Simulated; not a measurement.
# MnH₂O₂: magnetic order against temperature

Pyrochroite (MnH₂O₂, space group P3̄m1, No. 164), a = 3.250 Å and c = 4.480 Å. Classical Heisenberg spins (720 of them), simulated by Monte Carlo with exchange couplings computed with PBEsol with a Hubbard term (U − J = 4.0 eV on Mn, a chosen value on which the result depends).

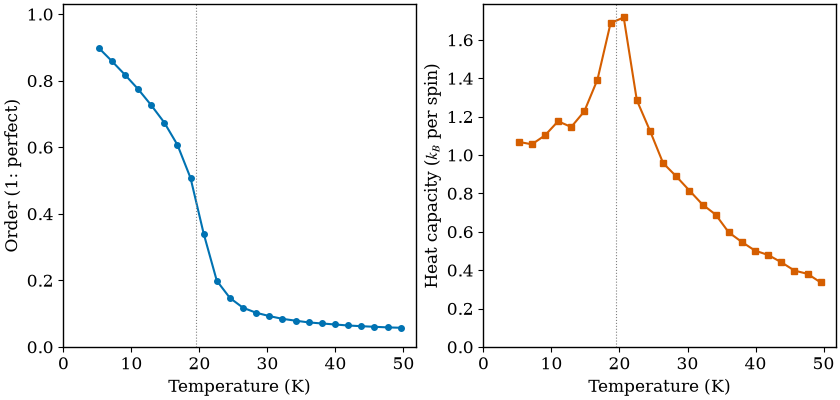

The heat capacity peaks near 19.5 K, where the antiferromagnetic order breaks down; the grid of temperatures makes this uncertain by some 1.9 K. Mean-field theory with the same couplings puts the transition at 43 K, about 120 % higher, because it leaves out the fluctuations of neighbouring spins. Couplings and temperature belong to the order that was computed; the real material may order differently. Above the peak a little order remains because the simulated piece of crystal is finite, and the scatter of the points is statistical. Towards low temperature the heat capacity tends to one k_B per spin, not to zero: the spins are classical vectors.

Run time: 3.1 min on 8 threads of Arm Neoverse V2, shared host (SCF, exchange couplings and bands, from a saved state, PBEsol+U, spin-polarised, MnH2O2, 10 atoms, k-mesh 8×4×6, cutoff 420 eV). The earlier runs whose files it reads are not counted.
